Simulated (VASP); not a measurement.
# The band structure of FePSe₃ by spin

FePSe₃ in the trigonal space group R3̄; a = 6.166 Å and c = 19.038 Å. A TB-mBJ calculation by VASP (3 × 3 × 3 k-points). The cell of 10 atoms carries a moment of 3.56 μB. Zero is the Fermi level, the same for both spins.

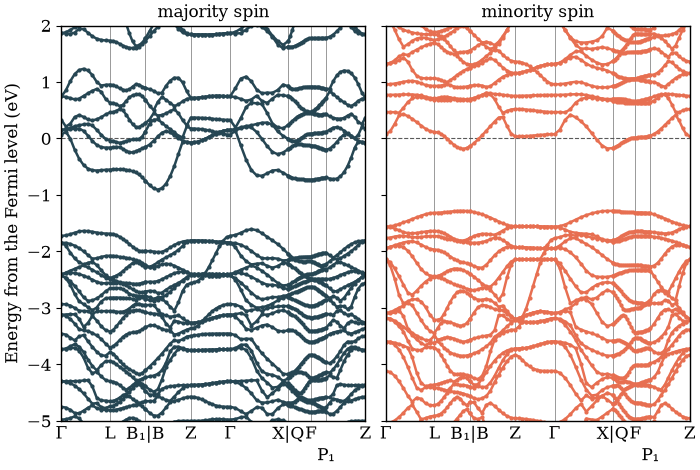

Three majority bands cross the Fermi level. One minority band crosses the Fermi level. The bands are those of this one magnetic state; whether another order of the moments lies lower isn't tested here. Spin–orbit coupling isn't included.

Cost of the run (VASP, SCF and bands, TB-mBJ, spin-polarised, FePSe3, 10 atoms, k-mesh 3×3×3, cutoff 400 eV): 5.1 min of wall time on 8 MPI ranks of Intel Xeon 6975P-C (Granite Rapids), shared host.
